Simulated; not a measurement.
# C2H6FNS: single points with varied inputs

How do the results and run time of C2H6FNS respond when the settings are drawn wide?

Method: the settings change from run to run; program: unnamed code, Gaussian basis.

## 1. The geometry

An earlier PBE0-D4 in a triple-zeta def2 set relaxation fixed the geometry.

SMILES `CC(N)(F)S`, 11 atoms, charge 0, spin multiplicity 1.

Atoms are counted from 1 here; the program's logs count them from 0.

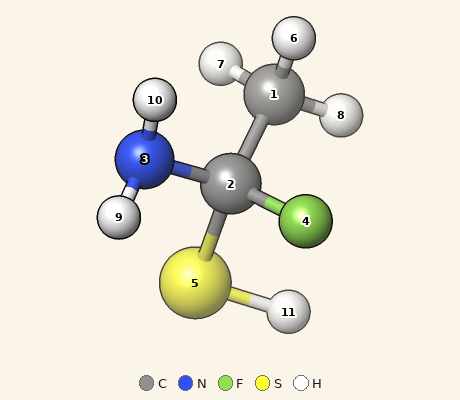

The structure; carbon grey, nitrogen blue, fluorine green, sulfur yellow, hydrogen white; atoms are numbered from 1 in the order of the file.

## 2. wB97X-V/def2-TZVP

Input file in.yaml:

```yaml
crystal:
  periodic: [false, false, false]
  atoms:
    - {symbol: C, position_ang: [-0.945147, -0.436741, 0.592527]}
    - {symbol: C, position_ang: [0.177354, 0.174579, -0.209643]}
    - {symbol: N, position_ang: [1.371830, 0.241836, 0.530163]}
    - {symbol: F, position_ang: [-0.265277, 1.449058, -0.610447]}
    - {symbol: S, position_ang: [0.579027, -0.762418, -1.723672]}
    - {symbol: H, position_ang: [-1.133173, 0.173483, 1.480768]}
    - {symbol: H, position_ang: [-0.679971, -1.448099, 0.895829]}
    - {symbol: H, position_ang: [-1.856721, -0.467983, -0.002805]}
    - {symbol: H, position_ang: [2.101651, 0.727448, 0.026729]}
    - {symbol: H, position_ang: [1.229431, 0.662401, 1.438629]}
    - {symbol: H, position_ang: [-0.513603, -0.370564, -2.397380]}
basis:
  gaussian: {orbitals: def2-TZVP}
hamiltonian: {xc: {name: wB97X-V}}
output: {forces: true}
```

Started as:

```bash
> dft run in.yaml --threads 4 --pin off --events-out ev --progress --plain --max-ram 10444MiB
```

Standard output, cut to the lines that bear on the results:

```text
Functional definition: wB97X-V
  name "wB97X-V"
  cite "Mardirossian & Head-Gordon, Phys. Chem. Chem. Phys. 16, 9904 (2014) doi:10.1039/C3CP54374A"
  cite "Becke, J. Chem. Phys. 107, 8554 (1997) doi:10.1063/1.475007"
  cite "Vydrov & Van Voorhis, J. Chem. Phys. 133, 244103 (2010) doi:10.1063/1.3521275"
[...]
      + integral(e_c_pw_opposite_spin*poly(b97_u_opposite, cos0, cos1)) + vv10(b, c)
1206 factors; their error is unknown
305 factors; integrals over basis functions are off by at most 1.1e-5 eV
[...]
mean field -17213.76450473 eV, -632.5941776403 hartree, gradient 3.8e-5 eV, S^2 0.000000; 0 other end points of the search recorded, 0 dependent functions left out
[...]
reference -17213.76450297 eV, -632.5941775755 hartree; 25, 25 occupied and 172, 172 virtual orbitals, 1206 factors
Total energy: -17213.76450297 eV, -632.5941775755 hartree
Atom 0 at    -0.945147    -0.436741     0.592527 Å, force    -0.130381    -0.046068     0.102508 eV/Å
Atom 1 at     0.177354     0.174579    -0.209643 Å, force    -0.035843    -0.194156    -0.266306 eV/Å
Atom 2 at     1.371830     0.241836     0.530163 Å, force     0.208597     0.010258     0.174151 eV/Å
Atom 3 at    -0.265277     1.449058    -0.610447 Å, force    -0.033226     0.165239    -0.036196 eV/Å
Atom 4 at     0.579027    -0.762418    -1.723672 Å, force    -0.097542     0.050745    -0.037414 eV/Å
Atom 5 at    -1.133173     0.173483     1.480768 Å, force    -0.002074     0.028770     0.035222 eV/Å
Atom 6 at    -0.679971    -1.448099     0.895829 Å, force     0.022031    -0.053395     0.013410 eV/Å
Atom 7 at    -1.856721    -0.467983    -0.002805 Å, force    -0.048362    -0.000118    -0.038476 eV/Å
Atom 8 at     2.101651     0.727448     0.026729 Å, force     0.057766     0.032640    -0.031808 eV/Å
Atom 9 at     1.229431     0.662401     1.438629 Å, force    -0.000447     0.034010     0.062929 eV/Å
Atom 10 at    -0.513603    -0.370564    -2.397380 Å, force     0.059481    -0.027926     0.021978 eV/Å
Dipole moment:    -0.090009     0.052098     0.284744 e Å
```

It took 5.5 s on 4 threads of AMD EPYC 7B13, shared host; peak memory 0.62 GiB.

Largest force 0.332 eV/Å, dipole 1.46 D.

## 3. B97M-V/STO-3G

Edit in.yaml of step 2 so:

```diff
@@ -15,4 +15,4 @@
 basis:
-  gaussian: {orbitals: def2-TZVP}
-hamiltonian: {xc: {name: wB97X-V}}
+  gaussian: {orbitals: STO-3G}
+hamiltonian: {xc: {name: B97M-V}}
 output: {forces: true}
```

Same command.

Standard output, cut to the lines that bear on the results:

```text
Functional definition: B97M-V
  name "B97M-V"
  cite "Mardirossian & Head-Gordon, J. Chem. Phys. 142, 074111 (2015) doi:10.1063/1.4907719"
  cite "Becke, J. Chem. Phys. 107, 8554 (1997) doi:10.1063/1.475007"
  cite "Vydrov & Van Voorhis, J. Chem. Phys. 133, 244103 (2010) doi:10.1063/1.3521275"
  # Of w^i u^j: cxij and so on, Table III.
[...]
  gx(w, u) = cx00 + cx01*u + cx02*u^2 + (cx10 + cx11*u)*w
  gss(w, u) = css00 + css02*u^2 + css10*w + (css32*w^3 + css42*w^4)*u^2
  gos(w, u) = cos00 + cos01*u + cos03*u^3 + cos10*w + cos32*w^3*u^2
[...]
      + integral(e_c_pw_mod_opposite_spin*gos(b97_w_opposite, b97_u_opposite)) + vv10(b, c)
471 factors; integrals over basis functions are off by at most 2.8e-5 eV
[...]
mean field -17007.84957306 eV, -625.0269434754 hartree, gradient 4.4e-5 eV, S^2 0.000000; 0 other end points of the search recorded, 0 dependent functions left out
[...]
Atom 1 at     0.177354     0.174579    -0.209643 Å, force    -1.212716     0.896966    -2.090703 eV/Å
Atom 2 at     1.371830     0.241836     0.530163 Å, force     1.606953    -1.931591     1.242900 eV/Å
Atom 3 at    -0.265277     1.449058    -0.610447 Å, force    -0.397830     1.017693    -0.229121 eV/Å
Atom 4 at     0.579027    -0.762418    -1.723672 Å, force     0.928803    -0.980438    -0.602884 eV/Å
Atom 5 at    -1.133173     0.173483     1.480768 Å, force    -0.077549    -0.046840     0.147402 eV/Å
Atom 6 at    -0.679971    -1.448099     0.895829 Å, force    -0.049877    -0.211157     0.152626 eV/Å
Atom 7 at    -1.856721    -0.467983    -0.002805 Å, force    -0.174798    -0.036551    -0.084067 eV/Å
Atom 8 at     2.101651     0.727448     0.026729 Å, force     0.983134     0.873650    -0.661825 eV/Å
Atom 9 at     1.229431     0.662401     1.438629 Å, force    -0.135010     0.821398     1.246815 eV/Å
Atom 10 at    -0.513603    -0.370564    -2.397380 Å, force    -0.547401     0.235883    -0.130690 eV/Å
Dipole moment:    -0.108719     0.188767     0.157796 e Å
```

Wall time 1.5 s (4 threads of AMD EPYC 7B13, shared host).

Largest force 2.803 eV/Å, dipole 1.29 D.

## 4. SPW92/def2-TZVP

This run has multiplicity 3, atoms shaken by 0.03 Å.

Input file in.yaml:

```yaml
crystal:
  periodic: [false, false, false]
  atoms:
    - {symbol: C, position_ang: [-0.962006, -0.481405, 0.593969]}
    - {symbol: C, position_ang: [0.250094, 0.179196, -0.207087]}
    - {symbol: N, position_ang: [1.441761, 0.226843, 0.566599]}
    - {symbol: F, position_ang: [-0.249717, 1.436983, -0.620969]}
    - {symbol: S, position_ang: [0.587103, -0.725600, -1.756449]}
    - {symbol: H, position_ang: [-1.127153, 0.182313, 1.478816]}
    - {symbol: H, position_ang: [-0.705337, -1.414788, 0.914928]}
    - {symbol: H, position_ang: [-1.844493, -0.495380, -0.018519]}
    - {symbol: H, position_ang: [2.149171, 0.730571, 0.019033]}
    - {symbol: H, position_ang: [1.242942, 0.688010, 1.403721]}
    - {symbol: H, position_ang: [-0.491668, -0.348745, -2.375314]}
basis:
  gaussian: {orbitals: def2-TZVP}
magnetization: {spin_polarized: true, initial_magnetization: 2}
hamiltonian: {xc: {name: SPW92}}
```

The command is unchanged.

Standard output:

```text
Functional definition: SPW92
  name "SPW92"
  cite "Dirac, Proc. Camb. Phil. Soc. 26, 376 (1930) doi:10.1017/S0305004100016108"
  cite "Slater, Phys. Rev. 81, 385 (1951) doi:10.1103/PhysRev.81.385"
  cite "Perdew & Wang, Phys. Rev. B 45, 13244 (1992) doi:10.1103/PhysRevB.45.13244"
  exchange = slater_x
  correlation = pw_c
1196 factors; their error is unknown
mean field evaluation 1: about -17109.2302 eV, gradient 6.1e1 eV
mean field evaluation 2: about -17054.1849 eV, gradient 1.1e2 eV
mean field evaluation 4: about -17116.1992 eV, gradient 3.3e1 eV
mean field evaluation 8: about -17124.8550 eV, gradient 2.3e0 eV
mean field evaluation 16: about -17124.8443 eV, gradient 1.8e-2 eV
mean field evaluation 32: about -17121.3057 eV, gradient 1.4e1 eV
mean field -17124.84433051 eV, -629.3264215097 hartree, gradient 3.0e-5 eV, S^2 2.001435; 6 other end points of the search recorded, 0 dependent functions left out
reference -17124.84436586 eV, -629.3264228090 hartree; 26, 24 occupied and 171, 173 virtual orbitals, 1196 factors
Total energy: -17124.84436586 eV, -629.3264228090 hartree
```

Wall time 2.9 s (4 threads of AMD EPYC 7B13, shared host).

⟨S²⟩ 2.001.

## 5. r2SCANh/aug-cc-pVTZ

Set apart from the defaults: density fitting with def2-universal-jkfit, the search for lower states set to light.

Input file in.yaml:

```yaml
crystal:
  periodic: [false, false, false]
  atoms:
    - {symbol: C, position_ang: [-0.945147, -0.436741, 0.592527]}
    - {symbol: C, position_ang: [0.177354, 0.174579, -0.209643]}
    - {symbol: N, position_ang: [1.371830, 0.241836, 0.530163]}
    - {symbol: F, position_ang: [-0.265277, 1.449058, -0.610447]}
    - {symbol: S, position_ang: [0.579027, -0.762418, -1.723672]}
    - {symbol: H, position_ang: [-1.133173, 0.173483, 1.480768]}
    - {symbol: H, position_ang: [-0.679971, -1.448099, 0.895829]}
    - {symbol: H, position_ang: [-1.856721, -0.467983, -0.002805]}
    - {symbol: H, position_ang: [2.101651, 0.727448, 0.026729]}
    - {symbol: H, position_ang: [1.229431, 0.662401, 1.438629]}
    - {symbol: H, position_ang: [-0.513603, -0.370564, -2.397380]}
basis:
  gaussian: {orbitals: aug-cc-pVTZ, fitting: {mean_field: def2-universal-jkfit}}
hamiltonian: {xc: {name: r2SCANh}}
scf: {lower_state_search: light}
output: {forces: true}
```

Same command.

Standard output, cut to the lines that bear on the results:

```text
Functional definition: r2SCANh
  name "r2SCANh"
  cite "Bursch, Neugebauer, Ehlert & Grimme, J. Chem. Phys. 156, 134105 (2022) doi:10.1063/5.0086040"
  cite "Furness, Kaplan, Ning, Perdew & Sun, J. Phys. Chem. Lett. 11, 8208 (2020) doi:10.1021/acs.jpclett.0c02405"
  cite "Furness, Kaplan, Ning, Perdew & Sun, J. Phys. Chem. Lett. 11, 9248 (2020) doi:10.1021/acs.jpclett.0c03077"
  parent r2scan
[...]
540 factors; integrals over basis functions are off by at most 1.1e0 eV
[...]
mean field -17213.06717553 eV, -632.5685512647 hartree, gradient 6.2e-5 eV, S^2 0.000000; 0 other end points of the search recorded, 0 dependent functions left out
[...]
reference -17213.06719453 eV, -632.5685519630 hartree; 25, 25 occupied and 347, 347 virtual orbitals, 540 factors
Total energy: -17213.06719453 eV, -632.5685519630 hartree
[...]
Atom 1 at     0.177354     0.174579    -0.209643 Å, force    -0.019174    -0.126179     0.187427 eV/Å
Atom 2 at     1.371830     0.241836     0.530163 Å, force     0.121807     0.055974     0.083854 eV/Å
Atom 3 at    -0.265277     1.449058    -0.610447 Å, force    -0.069812     0.184891    -0.059653 eV/Å
Atom 4 at     0.579027    -0.762418    -1.723672 Å, force     0.045245    -0.083647    -0.180621 eV/Å
Atom 5 at    -1.133173     0.173483     1.480768 Å, force     0.023932    -0.036860    -0.070379 eV/Å
Atom 6 at    -0.679971    -1.448099     0.895829 Å, force    -0.019544     0.089606    -0.028521 eV/Å
Atom 7 at    -1.856721    -0.467983    -0.002805 Å, force     0.081410     0.007241     0.043763 eV/Å
Atom 8 at     2.101651     0.727448     0.026729 Å, force    -0.058569    -0.027318     0.044215 eV/Å
Atom 9 at     1.229431     0.662401     1.438629 Å, force     0.008873    -0.013167    -0.073982 eV/Å
Atom 10 at    -0.513603    -0.370564    -2.397380 Å, force    -0.010685    -0.002909    -0.004649 eV/Å
Dipole moment:    -0.090592     0.043391     0.302205 e Å
```

Wall time 7 s (4 threads of AMD EPYC 7B13, shared host); peak memory 0.77 GiB.

Largest force 0.227 eV/Å, dipole 1.53 D.

## 6. B3LYP5/ANO-RCC-VTZP

This run has multiplicity 3, restricted open-shell orbitals, high accuracy.

Edit in.yaml of step 5 so:

```diff
@@ -15,5 +15,5 @@
 basis:
-  gaussian: {orbitals: aug-cc-pVTZ, fitting: {mean_field: def2-universal-jkfit}}
-hamiltonian: {xc: {name: r2SCANh}}
-scf: {lower_state_search: light}
-output: {forces: true}
+  gaussian: {orbitals: ANO-RCC-VTZP}
+magnetization: {spin_polarized: false, initial_magnetization: 2}
+hamiltonian: {xc: {name: B3LYP5}}
+accuracy: high
```

Same command.

Standard output, cut to the lines that bear on the results:

```text
Functional definition: B3LYP5
  name "B3LYP5"
  cite "Stephens, Devlin, Chabalowski & Frisch, J. Phys. Chem. 98, 11623 (1994) doi:10.1021/j100096a001"
  cite "Becke, Phys. Rev. A 38, 3098 (1988) doi:10.1103/PhysRevA.38.3098"
  cite "Lee, Yang & Parr, Phys. Rev. B 37, 785 (1988) doi:10.1103/PhysRevB.37.785"
  cite "Vosko, Wilk & Nusair, Can. J. Phys. 58, 1200 (1980) doi:10.1139/p80-159"
[...]
4629 factors; integrals over basis functions are off by at most 3.7e-9 eV
[...]
mean field -17241.94051639 eV, -633.6296269703 hartree, gradient 2.7e-8 eV, S^2 2.000000; 6 other end points of the search recorded, 0 dependent functions left out
reference -17241.94055978 eV, -633.6296285648 hartree; 26, 24 occupied and 212, 214 virtual orbitals, 4629 factors
Total energy: -17241.94055978 eV, -633.6296285648 hartree
Relativity: scalar
```

Run time: 69 s. Hardware: 4 threads of AMD EPYC 7B13, shared host; peak memory 2.3 GiB.

[end of part 1 of 2]
